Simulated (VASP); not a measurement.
# Electron bands of Al₂O₃

Corundum (Al₂O₃) in the trigonal space group R3̄c, a = 4.760 Å and c = 12.996 Å. These bands were computed with TPSS in VASP (4 × 4 × 4 k-points). Dots are the computed points. Zero is the top of the valence band.

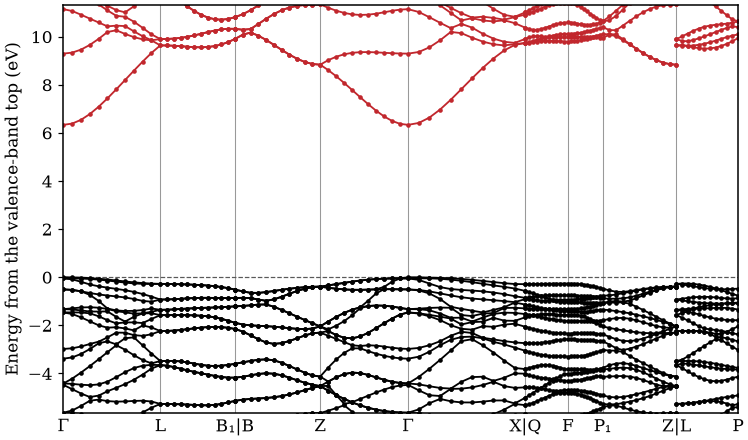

## Exercises

1. Where on the path is the highest filled state?
2. Where is the bottom of the conduction band?
3. Is the gap on this path direct, and how large is it?

## Answers

1. At Γ.
2. At Γ.
3. Direct, 6.34 eV.

Measured cost: 4 min on 8 MPI ranks of AMD EPYC 7R43 (Zen 3), shared host (VASP, SCF and bands, TPSS, Al2O3, 10 atoms, k-mesh 4×4×4, cutoff 520 eV).
